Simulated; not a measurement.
# AlGeO (quartet): relaxing a cheap start

Aim: relax a generated start of AlGeO (quartet) and see which bonds hold.

Program: an electronic-structure code, Gaussian basis. Level of theory: UKS PBE0/def2-TZVP. These are calculated values, not measurements.

### Step 1. Where the work starts

3 atoms, charge 0, spin multiplicity 4.

Atoms are counted from 1 here; the program's logs count them from 0.

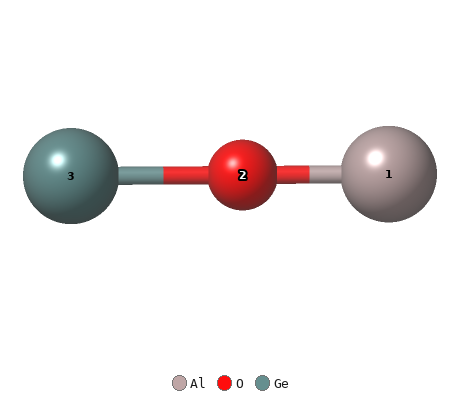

Start geometry, drawn with aluminium light grey, oxygen red, germanium teal; atoms are numbered from 1 in the order of the file.

The start was built by rule and, where that kept it together, relaxed with GFN2-xTB. Sticks and bond lists go by distance. No spin-orbit coupling is included. 

### Step 2. The run

The input, in.yaml:

```yaml
crystal:
  periodic: [false, false, false]
  atoms:
    - {symbol: Al, position_ang: [0.000000, 0.000000, -1.711474]}
    - {symbol: O, position_ang: [0.000000, 0.000000, -0.093522]}
    - {symbol: Ge, position_ang: [0.000000, 0.000000, 1.804996]}
basis:
  gaussian: {orbitals: def2-TZVP}
magnetization: {spin_polarized: true, initial_magnetization: 3}
hamiltonian: {xc: pbe0}
relax: {f_tol: 0.004, max_steps: 80}
```

Run with:

```
$ dft run in.yaml --threads 1 --pin off --events-out ev --progress --plain --max-ram 2176MiB
```

What it wrote:

```text
Functional definition: PBE0
  name "PBE0"
  cite "Adamo & Barone, J. Chem. Phys. 110, 6158 (1999) doi:10.1063/1.478522"
  cite "Perdew, Burke & Ernzerhof, Phys. Rev. Lett. 77, 3865 (1996) doi:10.1103/PhysRevLett.77.3865"
  parent pbe
  parameter a = 0.25
  parameter kappa = 0.804
  parameter beta = 0.06672455060314922
  exchange = (1 - a)*pbe_x(kappa = kappa, mu = beta*pi^2/3) + a*exact_x
  correlation = pbe_c(beta = beta)
831 factors; their error is unknown
mean field evaluation 1: about -65138.6040 eV, gradient 4.7e1 eV
mean field evaluation 2: about -65010.3674 eV, gradient 1.4e2 eV
mean field evaluation 4: about -65135.2770 eV, gradient 3.5e1 eV
mean field evaluation 8: about -65148.0831 eV, gradient 8.8e-1 eV
mean field evaluation 16: about -65148.3869 eV, gradient 4.1e-3 eV
mean field evaluation 32: about -65148.3942 eV, gradient 2.7e-5 eV
mean field evaluation 64: about -65147.9308 eV, gradient 1.3e-2 eV
mean field -65148.39417652 eV, -2394.1593268196 hartree, gradient 7.1e-6 eV, S^2 3.764422; 9 other end points of the search recorded, 0 dependent functions left out
the calculation of the forces begins
reference -65148.39420173 eV, -2394.1593277458 hartree; 28, 25 occupied and 88, 91 virtual orbitals, 831 factors
relax step   1: F+E_penalty+E_count = -65148.39417652 eV  Δ(F+E_penalty+E_count) = +0.000e0 eV  max|allowed force component| = 1.995e0 eV/Å  Δτ_max = 0.0000 Å  (261 SCF iters, accepted)
these checks for a lower state are left out or cut short: starts, cluster_reference, orbital_swaps, neighbouring_geometries, increment
831 factors; their error is unknown
mean field evaluation 96: about -65148.4322 eV, gradient 4.7e-6 eV
mean field -65148.43217066 eV, -2394.1607230784 hartree, gradient 4.7e-6 eV, S^2 3.763765; 0 other end points of the search recorded, 0 dependent functions left out
the calculation of the forces begins
reference -65148.43219564 eV, -2394.1607239964 hartree; 28, 25 occupied and 88, 91 virtual orbitals, 831 factors
relax step   2: F+E_penalty+E_count = -65148.43217066 eV  Δ(F+E_penalty+E_count) = -3.799e-2 eV  max|allowed force component| = 1.515e0 eV/Å  Δτ_max = 0.0162 Å  (50 SCF iters, accepted)
these checks for a lower state are left out or cut short: starts, cluster_reference, orbital_swaps, neighbouring_geometries, increment
831 factors; their error is unknown
mean field -65148.47619254 eV, -2394.1623408526 hartree, gradient 1.3e-5 eV, S^2 3.761388; 0 other end points of the search recorded, 0 dependent functions left out
the calculation of the forces begins
reference -65148.47621705 eV, -2394.1623417532 hartree; 28, 25 occupied and 88, 91 virtual orbitals, 831 factors
relax step   3: F+E_penalty+E_count = -65148.47619254 eV  Δ(F+E_penalty+E_count) = -4.402e-2 eV  max|allowed force component| = 9.833e-2 eV/Å  Δτ_max = 0.0390 Å  (50 SCF iters, accepted)
these checks for a lower state are left out or cut short: starts, cluster_reference, orbital_swaps, neighbouring_geometries, increment
831 factors; their error is unknown
mean field -65148.47636281 eV, -2394.1623471100 hartree, gradient 1.2e-5 eV, S^2 3.761542; 0 other end points of the search recorded, 0 dependent functions left out
the calculation of the forces begins
reference -65148.47638734 eV, -2394.1623480114 hartree; 28, 25 occupied and 88, 91 virtual orbitals, 831 factors
relax step   4: F+E_penalty+E_count = -65148.47636281 eV  Δ(F+E_penalty+E_count) = -1.703e-4 eV  max|allowed force component| = 7.815e-3 eV/Å  Δτ_max = 0.0025 Å  (48 SCF iters, accepted)
these checks for a lower state are left out or cut short: starts, cluster_reference, orbital_swaps, neighbouring_geometries, increment
831 factors; their error is unknown
mean field -65148.47636496 eV, -2394.1623471890 hartree, gradient 1.0e-5 eV, S^2 3.761531; 0 other end points of the search recorded, 0 dependent functions left out
the calculation of the forces begins
reference -65148.47638949 eV, -2394.1623480904 hartree; 28, 25 occupied and 88, 91 virtual orbitals, 831 factors
relax step   5: F+E_penalty+E_count = -65148.47636496 eV  Δ(F+E_penalty+E_count) = -2.151e-6 eV  max|allowed force component| = 7.683e-4 eV/Å  Δτ_max = 0.0003 Å  (34 SCF iters, accepted)
831 factors; their error is unknown
mean field evaluation 128: about -65138.3857 eV, gradient 4.6e1 eV
mean field evaluation 160: about -65148.0632 eV, gradient 2.0e0 eV
mean field evaluation 192: about -65148.0200 eV, gradient 4.1e0 eV
mean field -65148.47636496 eV, -2394.1623471890 hartree, gradient 1.0e-5 eV, S^2 3.761531; 9 other end points of the search recorded, 0 dependent functions left out
the calculation of the forces begins
reference -65148.47638949 eV, -2394.1623480904 hartree; 28, 25 occupied and 88, 91 virtual orbitals, 831 factors
Total energy: -65148.47638949 eV, -2394.1623480904 hartree
Atom 0 at    -0.000000     0.000000    -1.711351 Å, force    -0.000000     0.000000    -0.000768 eV/Å
Atom 1 at     0.000000    -0.000000    -0.042001 Å, force     0.000000    -0.000000     0.000463 eV/Å
Atom 2 at    -0.000000     0.000000     1.753352 Å, force    -0.000000     0.000000     0.000306 eV/Å
Dipole moment:     0.000000    -0.000000    -0.474461 e Å
```

It took 92 s on 1 thread of Arm Neoverse V1, shared host; peak memory 0.37 GiB.

The steps of the relaxation:

```csv
step,energy from step 1 (eV),largest force component (eV/Å)
1,0.0000,1.9952
2,-0.0380,1.5154
3,-0.0820,0.0983
4,-0.0822,0.0078
5,-0.0822,0.0008
```

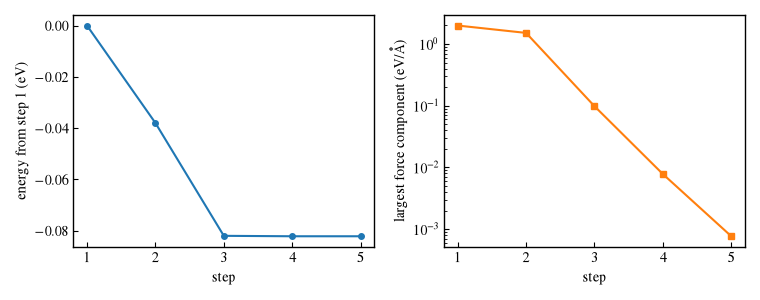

Energy and force, step by step.

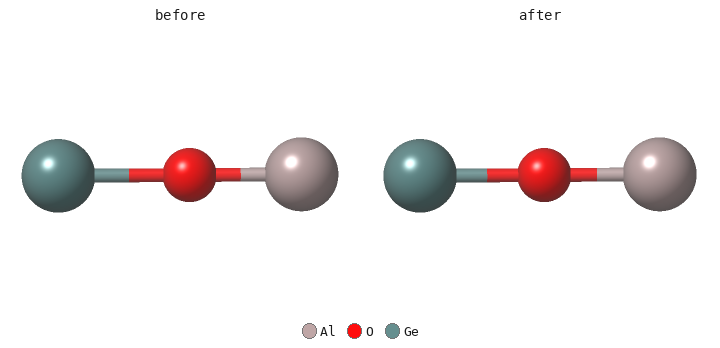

The geometry before (left) and after (right).

Bonds that changed most:

```csv
bond,before (Å),after (Å),change (Å)
O2–Ge3,1.899,1.795,-0.103
Al1–O2,1.618,1.669,+0.051
```

Mulliken charges at the end point, from the report:

```csv
atom,value (e)
Al1,0.25
O2,-0.34
Ge3,0.09
```

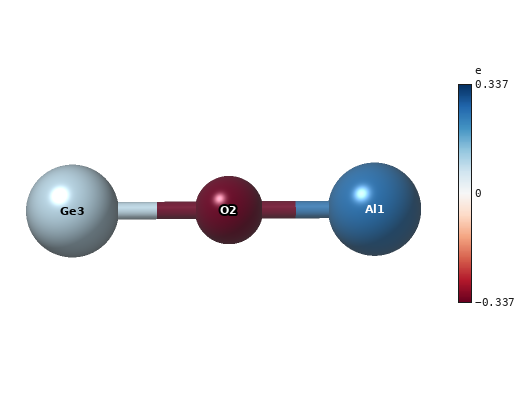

Mulliken charges at the end point, from the report, as colours on the atoms.

At the end: Bond lengths: Al1–O2 1.669 Å, O2–Ge3 1.795 Å. Angles: Al1–O2–Ge3 180.0°.

### Step 3. Results

| quantity | value |
| --- | --- |
| steps | 5 |
| energy gained | 0.082 eV |
| shift from the start (rms) | 0.042 Å |
| total energy | -65148.4764 eV |
| dipole moment | 2.28 D |
| ⟨S²⟩ | 3.762 |

What this shows: The bonds of the start are those of the end. O2–Ge3 went from 1.899 to 1.795 Å. No vibrations were run, so this is a stationary point, not a proven minimum, and this spin need not be the ground state's.
